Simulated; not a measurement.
# How selenium absorbs light

Selenium (Se), space group P3₁21 (No. 152), with a = 4.366 Å and c = 4.954 Å. The program computed the response with r²SCAN, from independent transitions between the bands, on a mesh of 9 × 9 × 7 k-points with the bands interpolated in between, with Gaussian lines of 0.17 eV full width. The curve follows from the dielectric function for the field along the optic axis.

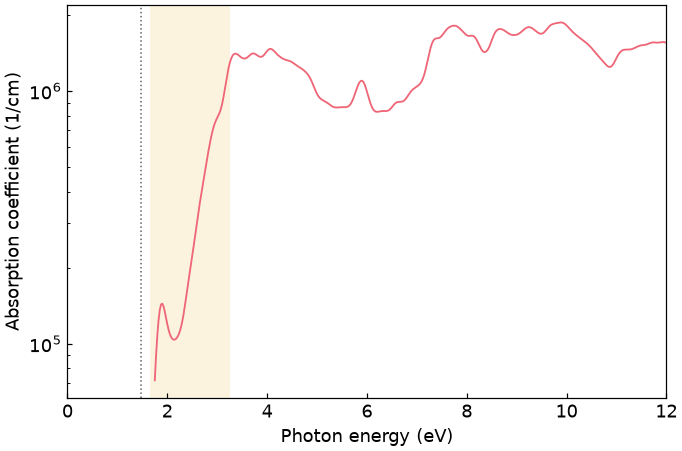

The dotted line marks the smallest vertical gap, 1.48 eV. The absorption curve is drawn from 1.7 eV on, since nearer the gap the width of the lines shapes it. At 2.5 eV the coefficient is 220000 per cm, so the intensity falls to 1/e within 44.9 nm. Visible light is shaded.

Excitons are missing, so measured absorption is stronger near its onset. Local fields are left out too. The smallest gap of all, 1.27 eV, is indirect; the weak absorption that sets in there needs phonons and is missing here. r²SCAN as a rule gives too small gaps, so direct absorption probably starts at a higher energy in the real crystal.

Run time: 56 s on 4 threads of Intel Xeon 6975P-C (Granite Rapids), shared host (SCF, optical response and bands, r2SCAN, Se, 3 atoms, k-mesh 6×6×5, cutoff 500 eV, dense mesh 9×9×7).
